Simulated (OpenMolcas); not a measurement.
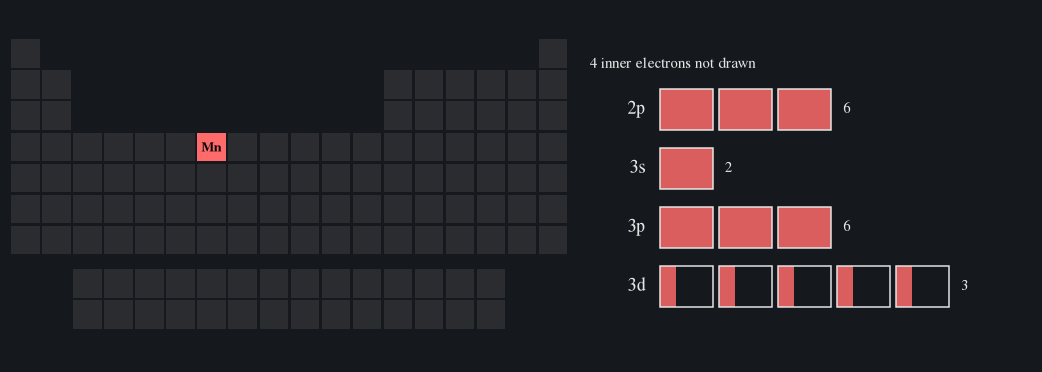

Left, the place of manganese in the periodic table; right, the outer shells of the leading configuration of the lowest level: a box for each of the 2l + 1 orbitals, shaded by the share of the shell that is filled, with the electron count at the right.

**Multiconfigurational calculation for Mn⁴⁺ (part 1 of 2)**

- system: Mn⁴⁺, among 5 point charges of −2 e at 1.54 Å, square pyramid (C4v), axial distortion 0.99, whose field is part of the energies.
- method: state-averaged CASSCF, active space 3 electrons in the shell 3d, basis ANO-RCC-VDZP, DKH2 scalar Hamiltonian, spin-orbit coupling by RASSI with atomic mean-field integrals (OpenMolcas)

## The input
```
&GATEWAY
Coord
1

Mn 0.0 0.0 0.0
Basis=ANO-RCC-VDZP
Group=NoSym
NoMove
AngMom=0.0 0.0 0.0
AMFI
XField
5 Angstrom 0
1.540000 0.000000 0.000000 -2.000000
0.000000 1.540000 0.000000 -2.000000
-1.540000 0.000000 0.000000 -2.000000
0.000000 -1.540000 0.000000 -2.000000
0.000000 0.000000 1.524600 -2.000000
&SEWARD
&RASSCF
FileOrb=start.orb
Symmetry=1
Spin=4
nActEl=3 0 0
Inactive=9
Ras2=5
CIRoot=10 10 1
SDav=10
CIMx=300
Iter=120 100
PrWF=0.3
OrbListing=Nothing
MaxOrb=0
>>> COPY $Project.JobIph JOB001
&RASSCF
FileOrb=start.orb
Symmetry=1
Spin=2
nActEl=3 0 0
Inactive=9
Ras2=5
CIRoot=40 40 1
SDav=40
CIMx=300
Iter=120 100
PrWF=0.3
OrbListing=Nothing
MaxOrb=0
>>> COPY $Project.JobIph JOB002
&RASSI
NrOfJobIphs=2 10 40
1 2 3 4 5 6 7 8 9 10
1 2 3 4 5 6 7 8 9 10 11 12 13 14 15 16 17 18 19 20 21 22 23 24 25 26 27
28 29 30 31 32 33 34 35 36 37 38 39 40
IphNames
JOB001
JOB002
EJob
SpinOrbit
DIPRint=1.0
SOCoupling=1000.0
Subsets=2
Property=9
'ANGMOM' 1 'ANGMOM' 2 'ANGMOM' 3 'MLTPL  1' 1 'MLTPL  1' 2 'MLTPL  1' 3
'AMFI' 1 'AMFI' 2 'AMFI' 3
SOProperty=3
'ANGMOM' 1 'ANGMOM' 2 'ANGMOM' 3
```

The file start.orb holds starting orbitals from an earlier step. A driver script formed the levels outside the program, from RASSI's spin-orbit matrix and the active-space energies, averaged over the components of each term or state.

Run as:
```bash
OMP_NUM_THREADS=1 MOLCAS_MEM=1689 MOLCAS_PROJECT=a pymolcas a.inp > a.log  # once for each step of the input, in one work folder
```

## Log (extracts)
```
--- SEWARD ---
Basis set label: MN.ANO-RCC...5S4P2D1F.

      Electronic valence basis set:
      ------------------
      Associated Effective Charge  25.000000 au
      Associated Actual Charge     25.000000 au
      Nuclear Model: Point charge

      Shell  nPrim  nBasis  Cartesian Spherical Contaminant
         s      21       5        X
         p      15       4        X
         d      10       2                 X
         f       6       1                 X
                  Relativistic Douglas-Kroll-Hess integrals:
                    - DKH order of Hamiltonian: 2
                    - DKH order of Properties : 0
                  Atomic mean-field integrals
--- RASSCF ---
Wave function specifications:
      -----------------------------

      Number of closed shell electrons          18
      Number of electrons in active shells       3
      Max number of holes in RAS1 space          0
      Max nr of electrons in RAS3 space          0
      Number of inactive orbitals                9
      Number of active orbitals                  5
      Number of secondary orbitals              20
      Spin quantum number                      1.5
      State symmetry                             1
Orbital specifications:
      -----------------------

      Symmetry species                           1
                                                 a
      Frozen orbitals                            0
      Inactive orbitals                          9
      Active orbitals                            5
      RAS1 orbitals                              0
      RAS2 orbitals                              5
      RAS3 orbitals                              0
      Secondary orbitals                        20
      Deleted orbitals                           0
      Number of basis functions                 34
      Number of CSFs                            10
      Number of root(s) required                10
      Iter CI   SX   CI       RASSCF       Energy    max ROT     max BLB   max BLB  Level Ln srch  Step   QN
          iter iter root      energy       change     param      element    value   shift minimum  type update
 Nr of preliminary CI iterations:   1
      Total energies have been shifted. Add                -1000.00 au
        1   1   10    0  -166.92209911    0.00E+00   2.47E-01*   7  20 1 -6.14E-01*  0.15   0.00    SX    NO
        2   1   10    0  -167.32868154   -4.07E-01*  8.64E-02    9  22 1  1.88E-01*  0.39   0.00    SX    NO
        3   1   10    0  -167.34237350   -1.37E-02*  2.99E-02    7  20 1 -2.12E-02*  0.33   0.00    SX    NO
        4   1    9    0  -167.34318369   -8.10E-04* -1.77E-02    9  22 1  1.24E-02*  0.35   0.00    SX    NO
        5   1    9    0  -167.34327648   -9.28E-05* -6.30E-03    7  20 1 -3.24E-03*  0.34   0.70    QN   YES
        6   1    8    0  -167.34330015   -2.37E-05* -1.94E-04    7  20 1 -4.09E-04*  0.35   1.03    QN   YES
        7   1    7    0  -167.34330039   -2.46E-07*  9.56E-05    9  22 1  1.22E-04*  0.35   1.01    QN   YES
        8   1    6    0  -167.34330041   -1.73E-08* -1.63E-05    9  12 1  1.39E-05   0.35   1.03    QN   YES
        9   1    3    0  -167.34330041   -3.35E-10   1.24E-06    9  12 1  3.65E-06   0.35   1.16    QN   YES
      Convergence after  9 iterations
       10   1    3    0  -167.34330041   -1.59E-11   1.24E-06    8  11 1 -7.35E-07   0.35   1.16    QN   YES
      Natural orbitals and occupation numbers for root  1
      sym 1:   1.000000   1.000000   0.000000   1.000000   0.000000
      Natural orbitals and occupation numbers for root  2
      sym 1:   1.000000   0.086103   0.086103   0.913897   0.913897
      Natural orbitals and occupation numbers for root  3
      sym 1:   1.000000   0.913897   0.913897   0.086103   0.086103
::    RASSCF root number  1 Total energy:  -1167.40382330
::    RASSCF root number  2 Total energy:  -1167.39015180
::    RASSCF root number  3 Total energy:  -1167.39015180
::    RASSCF root number  4 Total energy:  -1167.37690833
::    RASSCF root number  5 Total energy:  -1167.36535912
::    RASSCF root number  6 Total energy:  -1167.35328497
::    RASSCF root number  7 Total energy:  -1167.35328497
::    RASSCF root number  8 Total energy:  -1167.28808969
::    RASSCF root number  9 Total energy:  -1167.25597507
::    RASSCF root number 10 Total energy:  -1167.25597507
--- RASSCF ---
Wave function specifications:
      -----------------------------

      Number of closed shell electrons          18
      Number of electrons in active shells       3
      Max number of holes in RAS1 space          0
      Max nr of electrons in RAS3 space          0
      Number of inactive orbitals                9
      Number of active orbitals                  5
      Number of secondary orbitals              20
      Spin quantum number                      0.5
      State symmetry                             1
Orbital specifications:
      -----------------------

      Symmetry species                           1
                                                 a
      Frozen orbitals                            0
      Inactive orbitals                          9
      Active orbitals                            5
      RAS1 orbitals                              0
      RAS2 orbitals                              5
      RAS3 orbitals                              0
      Secondary orbitals                        20
      Deleted orbitals                           0
      Number of basis functions                 34
      Number of CSFs                            40
      Number of root(s) required                40
      Iter CI   SX   CI       RASSCF       Energy    max ROT     max BLB   max BLB  Level Ln srch  Step   QN
          iter iter root      energy       change     param      element    value   shift minimum  type update
 Nr of preliminary CI iterations:   1
      Total energies have been shifted. Add                -1000.00 au
        1   1   11    0  -167.21213815    0.00E+00   2.00E-02   11  24 1 -1.22E-02*  0.31   0.00    SX    NO
        2   1   11    0  -167.21314557   -1.01E-03*  9.77E-03    7  22 1 -1.50E-02*  0.29   0.00    SX    NO
        3   1   10    0  -167.21323571   -9.01E-05*  6.13E-03    7  22 1  2.93E-03*  0.30   0.00    SX    NO
        4   1    9    0  -167.21325188   -1.62E-05*  3.28E-03    7  22 1 -1.99E-03*  0.30   0.00    SX    NO
        5   1    8    0  -167.21325591   -4.03E-06*  1.15E-03    7  22 1  8.12E-04*  0.30   0.66    QN   YES
        6   1    7    0  -167.21325744   -1.52E-06*  1.88E-05    3  22 1 -1.33E-05   0.30   1.01    QN   YES
        7   1    6    0  -167.21325744   -1.27E-09   6.49E-06    7  22 1 -9.32E-06   0.30   1.09    QN   YES
      Convergence after  7 iterations
        8   1    6    0  -167.21325744   -8.57E-11   6.49E-06    7  22 1  5.19E-07   0.30   1.09    QN   YES
      Natural orbitals and occupation numbers for root  1
      sym 1:   1.572138   0.335057   0.046432   0.884479   0.161895
      Natural orbitals and occupation numbers for root  2
      sym 1:   0.884479   0.335057   0.161895   1.572138   0.046432
      Natural orbitals and occupation numbers for root  3
      sym 1:   0.949802   0.750336   0.057507   0.949802   0.292553
::    RASSCF root number  1 Total energy:  -1167.30793909
::    RASSCF root number  2 Total energy:  -1167.30793909
::    RASSCF root number  3 Total energy:  -1167.30792014
::    RASSCF root number  4 Total energy:  -1167.29966018
::    RASSCF root number  5 Total energy:  -1167.29947903
::    RASSCF root number  6 Total energy:  -1167.29483481
::    RASSCF root number  7 Total energy:  -1167.29483481
::    RASSCF root number  8 Total energy:  -1167.29178349
::    RASSCF root number  9 Total energy:  -1167.28690599
::    RASSCF root number 10 Total energy:  -1167.28428519
::    RASSCF root number 11 Total energy:  -1167.28384305
::    RASSCF root number 12 Total energy:  -1167.28064842
::    RASSCF root number 13 Total energy:  -1167.28064842
::    RASSCF root number 14 Total energy:  -1167.27718578
::    RASSCF root number 15 Total energy:  -1167.27030409
::    RASSCF root number 16 Total energy:  -1167.27030409
::    RASSCF root number 17 Total energy:  -1167.24908880
::    RASSCF root number 18 Total energy:  -1167.24281066
::    RASSCF root number 19 Total energy:  -1167.24178375
::    RASSCF root number 20 Total energy:  -1167.24178375
::    RASSCF root number 21 Total energy:  -1167.24099652
::    RASSCF root number 22 Total energy:  -1167.23789010
::    RASSCF root number 23 Total energy:  -1167.22875559
::    RASSCF root number 24 Total energy:  -1167.22875559
::    RASSCF root number 25 Total energy:  -1167.21053999
::    RASSCF root number 26 Total energy:  -1167.19846644
::    RASSCF root number 27 Total energy:  -1167.19846644
::    RASSCF root number 28 Total energy:  -1167.18871084
::    RASSCF root number 29 Total energy:  -1167.17451531
::    RASSCF root number 30 Total energy:  -1167.15939896
```

(Continued in part 2.) Outcome of the run: converged.

Time and hardware: the OpenMolcas run behind this took 15 s of wall time on one thread of Intel Xeon Platinum 8488C (Sapphire Rapids). The host was shared, so the time is rough.
